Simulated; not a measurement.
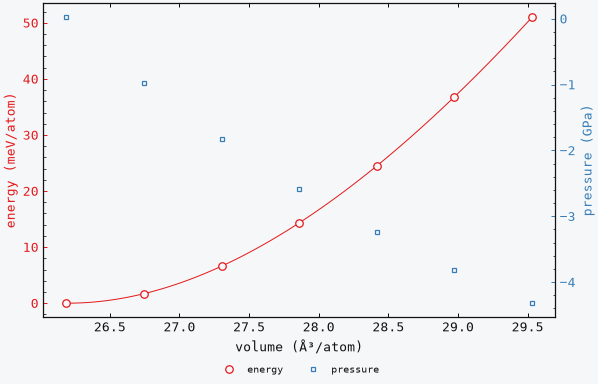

The picture above shows the energy and pressure against volume for CuI, space group F-43m (No. 216).

Starting cell:
```yaml
crystal:
  lattice:
    - [0.00000, 3.03150, 3.03150]
    - [3.03150, 0.00000, 3.03150]
    - [3.03150, 3.03150, 0.00000]
  atoms:
    - { symbol: I, position: [0.00000, 0.00000, 0.00000] }
    - { symbol: Cu, position: [0.75000, 0.75000, 0.75000] }
```

Computed with an electronic-structure code: all-electron LAPW DFT, no spin polarisation; energies at scaled volumes of the given cell, shape and fractions fixed, counted from the fit's minimum, third-order Birch-Murnaghan fit. Level: PBEsol.

- k mesh: 8×8×8
- occupations: Fermi–Dirac
- smearing width: 0.05 eV
- potentials: all electron LAPW, scalar relativistic
- program settings: basis error eV/atom 0.0005

Q: How stiff is the solid, and where is its volume at rest?

A: A third-order Birch–Murnaghan fit gives V0 = 26.20 Å³/atom, B0 = 49.4 GPa and B′ = 5.3.

Q: Read off the course of the pressure.

A: It falls from 0.02 GPa at volume 26.19 Å³/atom to −4.32 GPa at 29.53 Å³/atom.

Note: the fit and the printed pressures don't fully agree, or the minimum lies near the end of the range.

The computed values:

```json
{"volume (Å³/atom)": "26.19", "energy (meV/atom)": "0.00", "pressure (GPa)": "0.02"}
{"volume (Å³/atom)": "26.75", "energy (meV/atom)": "1.70", "pressure (GPa)": "-0.97"}
{"volume (Å³/atom)": "27.30", "energy (meV/atom)": "6.61", "pressure (GPa)": "-1.83"}
{"volume (Å³/atom)": "27.86", "energy (meV/atom)": "14.32", "pressure (GPa)": "-2.58"}
{"volume (Å³/atom)": "28.42", "energy (meV/atom)": "24.49", "pressure (GPa)": "-3.24"}
{"volume (Å³/atom)": "28.97", "energy (meV/atom)": "36.79", "pressure (GPa)": "-3.82"}
{"volume (Å³/atom)": "29.53", "energy (meV/atom)": "50.97", "pressure (GPa)": "-4.32"}
```

Cost: the PBEsol equation of state behind this (2 atoms in its input) took 2.8 min (wall time) on one thread of Intel Xeon Platinum 8375C (Ice Lake). The host was shared, so the time is rough. The program was a development build.
